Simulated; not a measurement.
# AlN splits light in two

AlN, hexagonal, space group P6₃mc (No. 186), a = 3.113 Å and c = 4.981 Å. The program computed the response with r²SCAN, from independent transitions between the bands, on a mesh of 9 × 9 × 5 k-points.

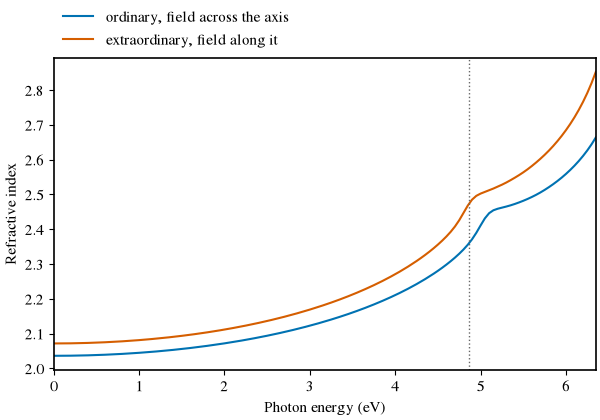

| photon energy (eV) | ordinary | extraordinary | difference |
| --- | --- | --- | --- |
| 0 | 2.036 | 2.072 | 0.036 |
| 1 | 2.045 | 2.081 | 0.036 |
| 2 | 2.072 | 2.112 | 0.040 |
| 3 | 2.123 | 2.169 | 0.046 |
| 4 | 2.211 | 2.271 | 0.060 |

In this calculation the crystal is optically positive below the gap: light polarised along the optic axis sees the higher index, and the difference far below the gap is 0.036. At 4.8 eV, just below the smallest vertical gap on the mesh of 4.86 eV, it is 0.105. The dotted line marks that gap. The run leaves out local fields, which act differently on the two directions, so the difference may come out otherwise with them.

Weak waves in the curves can still stem from the k-mesh. Excitons, which would raise the index near the gap, are left out. r²SCAN as a rule gives too small a gap, and with it too large a refractive index.

Run time: 14 s on 4 threads of Intel Xeon Platinum 8375C at 2.90GHz (Ice Lake), shared host (SCF and optical response, r2SCAN, AlN, 4 atoms, k-mesh 8×8×5, cutoff 500 eV, dense mesh 9×9×5).
